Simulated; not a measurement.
# NaI: one atom moved over a plane

This session takes NaI and sets out to map the energy of atom 1 (Na) over a plane.

Computed with an electronic-structure code (DFT r2SCAN, scalar-relativistic, plane waves, PAW, unless a step's input says otherwise).

### Step 1. Starting point

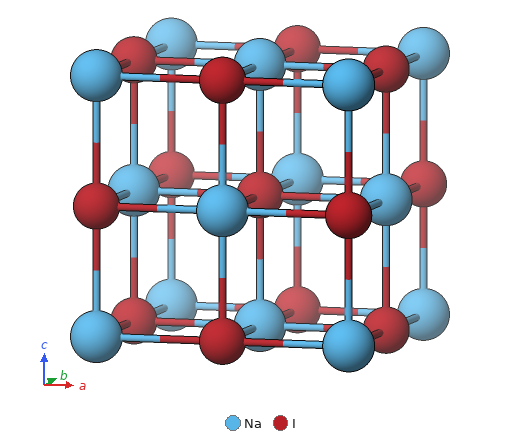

Start, viewed slightly off an axis; sodium blue, iodine red. Atoms on the faces are drawn again on the opposite ones. The cell drawn here is the conventional one.

As a file:

```
Na I
1.0
     0.00000    3.23640    3.23640
     3.23640    0.00000    3.23640
     3.23640    3.23640    0.00000
Na I
1 1
Direct
  0.00000 0.00000 0.00000
  0.50000 0.50000 0.50000
```

No relaxation comes first: the listed cell is the starting point.

### Step 2. Zero of energy

Reference values: F = -9019.6048 eV; pressure -0.09 GPa; largest force 0.000 eV/Å; gap on the mesh 4.43 eV. It was computed beforehand with the settings of the runs below.

### Step 3. Next: one atom moved over a plane

Atom 1 (Na) is moved by p along (1.000, 0.000, 0.000) and q along (0.000, 0.000, 1.000) (Å), all else fixed; its images in the other cells move with it. Points alike by symmetry are run once.

### Step 4. Point p = -0.200, q = -0.200

input.yaml reads:

```yaml
crystal:
  lattice:
    - [0.0, 3.2364, 3.2364]
    - [3.2364, 0.0, 3.2364]
    - [3.2364, 3.2364, 0.0]
  atoms:
    - { symbol: Na, position: [0.0, -0.0617970585, 0.0] }
    - { symbol: I, position: [0.5, 0.5, 0.5] }
basis:
  ecutwfc: 500
kpoints:
  mp_grid: { grid: [6, 6, 6] }
hamiltonian:
  xc: r2scan
scf:
  occupations: { method: gaussian, width: 0.05 }
output:
  forces: true
  stress: true
  eigenvalues: true
```

Run with:

```console
$ dft run input.yaml --threads 1 --pin off --max-ram 2560MiB --backend cpu --events-out ev --progress --plain --runs-dir out
```

Log:

```text
Warning: RAYON_NUM_THREADS=1 ignored (pool sized by the plan → 1); use --threads N
Engine: dft, aarch64-unknown-linux-gnu
Pseudopotentials: kind: paw
Pseudopotential: Na, paw, valence charge 9, recommended cutoff 500 eV (meta_gga), Na.paw
Pseudopotential: I, paw, valence charge 17, recommended cutoff 500 eV (meta_gga), I.paw
Functional definition: r2SCAN
  parameter k0 = 0.174
  parameter k1 = 0.065
  parameter a1 = 4.9479
  exchange = r2scan_x(k0 = k0, k1 = k1, a1 = a1)
  correlation = r2scan_c
Crystal: 2 atoms, lattice volume = 67.798 Å³
Basis set: ecut = 500 eV, 1759 PW (Γ), exchange–correlation on 144×144×144 points (64 copies of the dense FFT grid, shifted against one another)
Bands: 17, of which v1, the nominal top of the filled ones, is band 13 counted from 1 (12 counted from 0)
Symmetry: 4 space group operations
Space group: Imm2 (ITA 44), of the structure as read, at distance tolerance 4.1e-5 Å
k-points: 46 of 216 (time reversal used)
Non-local potential: Na, projectors of the file, l = 0: 3, l = 1: 2, l = 2: 1
Non-local potential: I, projectors of the file, l = 0: 2, l = 1: 2, l = 2: 2, l = 3: 2
PAW form: soft (Blöchl's): semilocal exchange-correlation on the pseudo side does not see the compensation charge
PAW frozen core: Na, regenerated for the run's functional (the file was generated under x = pbe(κ = 0.804, μ = 0.2195149727645171), c = pbe(β = 0.06672455060314922))
PAW frozen core: I, regenerated for the run's functional (the file was generated under x = pbe(κ = 0.804, μ = 0.2195149727645171), c = pbe(β = 0.06672455060314922))
PAW one-centre angular grid: Na, 302 points (default); XC on 339 of its mesh's 2595 points in the sphere
PAW one-centre angular grid: I, 590 points (default); XC on 160 Gauss nodes
Initial density: superposition of atomic densities (neutral atoms: chi_scale 0, normalization atom), corrected by the library's trained network
Initial wavefunctions: pseudopotential atomic-orbital guess
Functional: x = r2scan, c = r2scan; τ floored in thin density (d = 2e-4 eV/Å³)
SCF iter   1: F=—  HF=-9019.562542 eV  |F-HF|=—  |Δ(HF+E_count)|=         —  Δρ=5.22e-3  dr2=8.90e-3  dr2_τ=5.80e-4  ethr=1.77e-3  ⟨swp⟩=5.5  Hψ=4238  notcnv=0
preconditioner: auto → none  [insulator: Δε(μ)=4.417 eV  Ē_g=11.377 eV  σ=0.050 eV  W_gap=1.00  n_scr=14 (ndim 8)  ℏωp=12.8 eV  f_vac=0.078  D(μ)=0.00/eV (n_scr^D=0)  ε∞_Penn≈2.3]
SCF iter   2: F=—  HF=-9019.565602 eV  |F-HF|=—  |Δ(HF+E_count)|=   3.06e-3  Δρ=1.12e-3  dr2=5.15e-4  dr2_τ=1.94e-4  ethr=3.42e-5  ⟨swp⟩=2.6  Hψ=1959  notcnv=0
SCF iter   3: F=—  HF=-9019.565888 eV  |F-HF|=—  |Δ(HF+E_count)|=   2.86e-4  Δρ=3.30e-4  dr2=4.83e-5  dr2_τ=5.30e-6  ethr=1.98e-6  ⟨swp⟩=2.5  Hψ=1305  notcnv=0
SCF iter   4: F=—  HF=-9019.565942 eV  |F-HF|=—  |Δ(HF+E_count)|=   5.35e-5  Δρ=1.07e-4  dr2=6.38e-6  dr2_τ=5.52e-7  ethr=1.86e-7  ⟨swp⟩=2.0  Hψ=1380  notcnv=0
SCF iter   5: F=—  HF=-9019.565944 eV  |F-HF|=—  |Δ(HF+E_count)|=   2.75e-6  Δρ=1.79e-5  dr2=1.57e-7  dr2_τ=1.06e-8  ethr=2.45e-8  ⟨swp⟩=2.0  Hψ=1380  notcnv=0
SCF iter   6: F=-9019.565944 eV  HF=-9019.565944 eV  |F-HF|=6.86e-9  |Δ(HF+E_count)|=   1.04e-8  Δρ=3.48e-6  dr2=8.67e-9  dr2_τ=3.38e-10  ethr=3.85e-10  ⟨swp⟩=6.4  Hψ=3390  notcnv=0
SCF 1 converged in 6 iterations: F = -9019.565944 eV  dr2 = 8.67e-9
SCF converged after 6 iterations
Free energy (F): -9019.565944 eV
Harris-Foulkes:  -9019.565944 eV  (|F-HF|=6.86e-9)
Internal energy: -9019.565944 eV  (E = F + TS)
E sigma→0 (E₀):  -9019.565944 eV
Fermi energy:    4.917708 eV
--- Per-component energies (eV) ---
  E_band       = -640.740019
  E_kinetic    = 309.852004
  E_local      = -3363.007902  (includes V_loc(G=0)·N_el)
  E_nonlocal   = 25.964392
  E_hartree    = 1525.388657
  E_xc         = -157.943677
  E_vxc        = -195.339019  (∫ρ·V_xc dr)
  E_paw        = -5107.427198  (= ΣΔE_a)
  E_vpaw       = -482.203972  (= ΣTr[D̂ρ^β])
  E_aug_tail   = -0.000032  (compensation charges beyond the density's cutoff)
  E_vtau       = 13.220295  (kinetic-family band-sum trace: ∫τ·v_τ [+ j·A + Jᵃ·Aᵃ] dr)
  E_ewald      = -2252.438975
  E_core_change = 0.046786  (= ΣΔE_core)
  E_smearing   = -0.000000  (= −TS)
  E_closure    = -0.000000  (closes the sum)
  Σ components = -9019.565944   (vs F -9019.565944, Δ=0.00e0)
--- Forces (eV/Å), atoms counted from 1 ---
  atom   1  Na     0.20145703     0.00000000     0.20145703
  atom   2  I     -0.20161710     0.00000000    -0.20161710
  max |Σ_I F_I| component: 1.60e-4 eV/Å
--- Stress (GPa, compression-positive) ---
        0.593542       0.000000      -0.165762
        0.000000      -0.179713       0.000000
       -0.165762       0.000000       0.593542
  P = ⅓ Tr σ = 0.3358 GPa (3.358 kbar)
--- Band table (eV; the first three rows and the last of 46) ---
  k-point 0: bands = ["-50.0135", "-41.1997", "-41.1996", "-41.1952", "-41.1943", "-41.1939", "-20.4237", "-20.4208", "-20.4201", "-8.6456", "2.6674", "2.6980", "2.6988", "7.1365", "11.2330", "11.2409", "11.2778"]
  k-point 1: bands = ["-50.0134", "-41.1997", "-41.1996", "-41.1951", "-41.1943", "-41.1939", "-20.4238", "-20.4217", "-20.4206", "-8.5673", "1.9747", "2.6118", "2.6239", "7.9138", "10.7352", "11.4587", "11.4958"]
  k-point 2: bands = ["-50.0134", "-41.1997", "-41.1995", "-41.1951", "-41.1942", "-41.1938", "-20.4247", "-20.4237", "-20.4208", "-8.4013", "0.9385", "2.4688", "2.4827", "8.4561", "11.0516", "11.0729", "11.5336"]
  k-point 45: bands = ["-50.0134", "-41.1996", "-41.1996", "-41.1949", "-41.1944", "-41.1936", "-20.4254", "-20.4246", "-20.4217", "-8.2287", "0.7690", "1.9179", "1.9454", "7.9227", "8.7572", "13.4364", "14.8630"]
```

Run time: 15 s. Hardware: 1 thread of Arm Neoverse V1, shared host; peak memory 0.56 GiB.

### Step 5. Point p = -0.200, q = 0.000

Changes to input.yaml since step 4:

```diff
@@ -6,3 +6,3 @@
   atoms:
-    - { symbol: Na, position: [0.0, -0.0617970585, 0.0] }
+    - { symbol: Na, position: [0.0308985292, -0.0308985292, -0.0308985292] }
     - { symbol: I, position: [0.5, 0.5, 0.5] }
```

Run with:

```console
$ dft run input.yaml --threads 1 --pin off --max-ram 2560MiB --backend cpu --events-out ev --progress --plain --runs-dir out
```

Log:

```text
[... 35 lines left out ...]
SCF 1 converged in 6 iterations: F = -9019.584672 eV  dr2 = 8.23e-9
SCF converged after 6 iterations
Free energy (F): -9019.584672 eV
Harris-Foulkes:  -9019.584672 eV  (|F-HF|=5.95e-9)
Internal energy: -9019.584672 eV  (E = F + TS)
E sigma→0 (E₀):  -9019.584672 eV
Fermi energy:    4.918144 eV
--- Per-component energies (eV) ---
  E_band       = -640.774829
  E_kinetic    = 309.768268
  E_local      = -3357.619161  (includes V_loc(G=0)·N_el)
  E_nonlocal   = 25.937929
  E_hartree    = 1522.713016
  E_xc         = -157.910417
  E_vxc        = -195.299856  (∫ρ·V_xc dr)
  E_paw        = -5107.426523  (= ΣΔE_a)
  E_vpaw       = -482.209054  (= ΣTr[D̂ρ^β])
  E_aug_tail   = -0.000033  (compensation charges beyond the density's cutoff)
  E_vtau       = 13.225914  (kinetic-family band-sum trace: ∫τ·v_τ [+ j·A + Jᵃ·Aᵃ] dr)
  E_ewald      = -2255.094537
  E_core_change = 0.046786  (= ΣΔE_core)
  E_smearing   = -0.000000  (= −TS)
  E_closure    = -0.000000  (closes the sum)
  Σ components = -9019.584672   (vs F -9019.584672, Δ=0.00e0)
--- Forces (eV/Å), atoms counted from 1 ---
  atom   1  Na     0.21605974     0.00000000     0.00000000
  atom   2  I     -0.21619291     0.00000000     0.00000000
  max |Σ_I F_I| component: 1.33e-4 eV/Å
--- Stress (GPa, compression-positive) ---
        0.655593       0.000000       0.000000
        0.000000      -0.137323       0.000000
       -0.000000       0.000000      -0.137323
  P = ⅓ Tr σ = 0.1270 GPa (1.270 kbar)
--- Band table (eV; the first three rows and the last of 30) ---
  k-point 0: bands = ["-50.0235", "-41.1991", "-41.1988", "-41.1941", "-41.1940", "-41.1940", "-20.4316", "-20.4304", "-20.4304", "-8.6405", "2.6863", "2.7009", "2.7009", "7.1350", "11.2412", "11.2412", "11.2585"]
  k-point 1: bands = ["-50.0235", "-41.1991", "-41.1988", "-41.1940", "-41.1940", "-41.1939", "-20.4324", "-20.4309", "-20.4305", "-8.5622", "1.9891", "2.6147", "2.6239", "7.9170", "10.7525", "11.4529", "11.4679"]
  k-point 2: bands = ["-50.0234", "-41.1991", "-41.1988", "-41.1940", "-41.1939", "-41.1939", "-20.4349", "-20.4312", "-20.4306", "-8.3962", "0.9485", "2.4710", "2.4797", "8.4633", "11.0565", "11.0613", "11.5093"]
  k-point 29: bands = ["-50.0234", "-41.1991", "-41.1988", "-41.1940", "-41.1938", "-41.1938", "-20.4336", "-20.4334", "-20.4325", "-8.2167", "1.0082", "1.5812", "1.8087", "8.7733", "9.7466", "11.9586", "12.1690"]
```

It took 10 s on 1 thread of Arm Neoverse V1, shared host; peak memory 0.53 GiB.

### Step 6. p = -0.200, q = -0.100

Changes to input.yaml since step 5:

```diff
@@ -6,3 +6,3 @@
   atoms:
-    - { symbol: Na, position: [0.0308985292, -0.0308985292, -0.0308985292] }
+    - { symbol: Na, position: [0.0154492646, -0.0463477938, -0.0154492646] }
     - { symbol: I, position: [0.5, 0.5, 0.5] }
```

Run with:

```console
$ dft run input.yaml --threads 1 --pin off --max-ram 2560MiB --backend cpu --events-out ev --progress --plain --runs-dir out
```

Log:

```text
Warning: RAYON_NUM_THREADS=1 ignored (pool sized by the plan → 1); use --threads N
[... 10 set-up lines as earlier in the session ...]
Crystal: 2 atoms, lattice volume = 67.798 Å³
Basis set: ecut = 500 eV, 1759 PW (Γ), exchange–correlation on 144×144×144 points (64 copies of the dense FFT grid, shifted against one another)
Bands: 17, of which v1, the nominal top of the filled ones, is band 13 counted from 1 (12 counted from 0)
Symmetry: 2 space group operations
Space group: Cm (ITA 8), of the structure as read, at distance tolerance 4.1e-5 Å
k-points: 68 of 216 (time reversal used)
[... 10 set-up lines as earlier in the session ...]
SCF iter   1: F=—  HF=-9019.577064 eV  |F-HF|=—  |Δ(HF+E_count)|=         —  Δρ=5.22e-3  dr2=8.96e-3  dr2_τ=5.77e-4  ethr=1.77e-3  ⟨swp⟩=5.6  Hψ=6258  notcnv=0
preconditioner: auto → none  [insulator: Δε(μ)=4.414 eV  Ē_g=11.371 eV  σ=0.050 eV  W_gap=1.00  n_scr=14 (ndim 8)  ℏωp=12.8 eV  f_vac=0.076  D(μ)=0.00/eV (n_scr^D=0)  ε∞_Penn≈2.3]
SCF iter   2: F=—  HF=-9019.579894 eV  |F-HF|=—  |Δ(HF+E_count)|=   2.83e-3  Δρ=1.10e-3  dr2=4.90e-4  dr2_τ=1.95e-4  ethr=3.45e-5  ⟨swp⟩=2.6  Hψ=2894  notcnv=0
SCF iter   3: F=—  HF=-9019.580196 eV  |F-HF|=—  |Δ(HF+E_count)|=   3.02e-4  Δρ=3.30e-4  dr2=4.60e-5  dr2_τ=5.27e-6  ethr=1.88e-6  ⟨swp⟩=2.1  Hψ=1853  notcnv=0
SCF iter   4: F=—  HF=-9019.580254 eV  |F-HF|=—  |Δ(HF+E_count)|=   5.80e-5  Δρ=9.85e-5  dr2=7.21e-6  dr2_τ=3.83e-7  ethr=1.77e-7  ⟨swp⟩=2.0  Hψ=2040  notcnv=0
SCF iter   5: F=—  HF=-9019.580254 eV  |F-HF|=—  |Δ(HF+E_count)|=   1.01e-8  Δρ=1.74e-5  dr2=1.80e-7  dr2_τ=6.68e-9  ethr=2.77e-8  ⟨swp⟩=2.0  Hψ=1972  notcnv=0
SCF iter   6: F=-9019.580254 eV  HF=-9019.580254 eV  |F-HF|=8.26e-9  |Δ(HF+E_count)|=   5.43e-8  Δρ=3.66e-6  dr2=1.03e-8  dr2_τ=3.41e-10  ethr=3.85e-10  ⟨swp⟩=7.0  Hψ=5037  notcnv=0
SCF 1 converged in 6 iterations: F = -9019.580254 eV  dr2 = 1.03e-8
SCF converged after 6 iterations
Free energy (F): -9019.580254 eV
Harris-Foulkes:  -9019.580254 eV  (|F-HF|=8.26e-9)
Internal energy: -9019.580254 eV  (E = F + TS)
E sigma→0 (E₀):  -9019.580254 eV
Fermi energy:    4.918105 eV
--- Per-component energies (eV) ---
  E_band       = -640.765472
  E_kinetic    = 309.788817
  E_local      = -3358.954651  (includes V_loc(G=0)·N_el)
  E_nonlocal   = 25.944524
  E_hartree    = 1523.376508
  E_xc         = -157.918585
  E_vxc        = -195.309421  (∫ρ·V_xc dr)
  E_paw        = -5107.426783  (= ΣΔE_a)
  E_vpaw       = -482.208093  (= ΣTr[D̂ρ^β])
  E_aug_tail   = -0.000033  (compensation charges beyond the density's cutoff)
  E_vtau       = 13.224484  (kinetic-family band-sum trace: ∫τ·v_τ [+ j·A + Jᵃ·Aᵃ] dr)
  E_ewald      = -2254.436837
  E_core_change = 0.046786  (= ΣΔE_core)
  E_smearing   = -0.000000  (= −TS)
  E_closure    = -0.000000  (closes the sum)
  Σ components = -9019.580254   (vs F -9019.580254, Δ=0.00e0)
--- Forces (eV/Å), atoms counted from 1 ---
  atom   1  Na     0.21246050     0.00000000     0.09009128
  atom   2  I     -0.21268511     0.00000000    -0.09017382
  max |Σ_I F_I| component: 2.25e-4 eV/Å
--- Stress (GPa, compression-positive) ---
        0.639888       0.000000      -0.079151
        0.000000      -0.148007       0.000000
       -0.079151       0.000000       0.041979
  P = ⅓ Tr σ = 0.1780 GPa (1.780 kbar)
--- Band table (eV; the first three rows and the last of 68) ---
  k-point 0: bands = ["-50.0209", "-41.1992", "-41.1990", "-41.1944", "-41.1940", "-41.1938", "-20.4297", "-20.4280", "-20.4276", "-8.6418", "2.6814", "2.7002", "2.7005", "7.1354", "11.2382", "11.2411", "11.2642"]
  k-point 1: bands = ["-50.0209", "-41.1992", "-41.1990", "-41.1944", "-41.1940", "-41.1938", "-20.4299", "-20.4289", "-20.4279", "-8.5635", "1.9832", "2.6165", "2.6242", "7.9155", "10.7453", "11.4563", "11.4792"]
  k-point 2: bands = ["-50.0209", "-41.1992", "-41.1989", "-41.1944", "-41.1940", "-41.1937", "-20.4320", "-20.4297", "-20.4280", "-8.3974", "0.9440", "2.4729", "2.4810", "8.4594", "11.0554", "11.0651", "11.5209"]
  k-point 67: bands = ["-50.0209", "-41.1992", "-41.1989", "-41.1944", "-41.1938", "-41.1937", "-20.4324", "-20.4305", "-20.4295", "-8.2243", "0.7680", "1.9339", "1.9424", "7.9204", "8.7597", "13.4307", "14.9354"]
```

Run time: 21 s. Hardware: 1 thread of Arm Neoverse V1, shared host; peak memory 0.58 GiB.

[end of part 1 of 2]
